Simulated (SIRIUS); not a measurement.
Input

```
{
  "control": {
    "processing_unit": "cpu",
    "std_evp_solver_name": "lapack",
    "gen_evp_solver_name": "lapack",
    "verbosity": 2,
    "print_forces": true,
    "ortho_rf": true,
    "use_second_variation": true,
    "rmt_max": 3.0,
    "num_bands_to_print": 20,
    "save_wf": true
  },
  "parameters": {
    "electronic_structure_method": "full_potential_lapwlo",
    "xc_functionals": ["XC_GGA_X_PBE", "XC_GGA_C_PBE"],
    "core_relativity": "dirac",
    "valence_relativity": "iora",
    "num_fv_states": 20,
    "smearing": "fermi_dirac",
    "smearing_width": 0.0018374661,
    "pw_cutoff": 20,
    "gk_cutoff": 3.46,
    "lmax_apw": 10,
    "lmax_rho": 8,
    "lmax_pot": 8,
    "num_mag_dims": 0,
    "auto_rmt": 0,
    "ngridk": [9, 9, 9],
    "shiftk": [0, 0, 0],
    "num_dft_iter": 80,
    "energy_tol": 1e-07,
    "density_tol": 1e-05,
    "use_symmetry": true
  },
  "settings": {"tol_ne": 1e-10},
  "iterative_solver": {"type": "exact"},
  "mixer": {"type": "anderson", "beta": 0.5, "max_history": 8},
  "unit_cell": {
    "lattice_vectors": [[5.3157995886, 0.0, 0.0], [0.0, 5.3157995886, 0.0], [0.0, 0.0, 5.3157995886]],
    "atom_types": ["Be", "Pd"],
    "atom_files": {"Be": "Be.json", "Pd": "Pd.json"},
    "atoms": {"Be": [[0.0, 0.0, 0.0]], "Pd": [[0.5, 0.5, 0.5]]}
  }
}
```

Command:

```sh
OMP_NUM_THREADS=1 sirius.scf --input=sirius_start.json --output=start.json
OMP_NUM_THREADS=1 sirius.scf --input=sirius.json --output=output.json --task=1
```

Below, planes, directions and counts refer to the conventional cell (a = 2.81 Å, b = 2.81 Å, c = 2.81 Å, α = 90.00°, β = 90.00°, γ = 90.00°).

Space group Pm-3m.

Method: SIRIUS Kohn-Sham DFT of a periodic cell, PBE, all-electron FP-LAPW in SIRIUS 7.12.0.

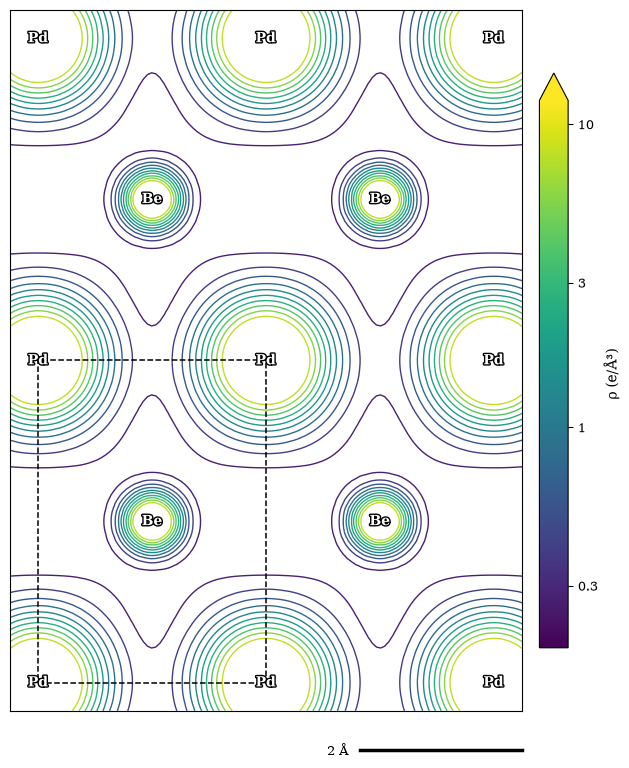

BePd. Total electron density on the (110) plane of the conventional cell.

Question: What does the map show?

Answer: The plane passes through Pd and Be nuclei.
Be–Pd (2.44 Å): ρ is about 0.36 e/Å³ halfway, with its minimum of 0.25 e/Å³ about 0.8 Å from Be.
Between the atoms the lowest density in this plane is 0.19 e/Å³.

Time and hardware: a run of the PBE single point behind this (2 atoms in its input) took 36 s of wall time on one thread of Arm Neoverse V1. The host was shared with other jobs.
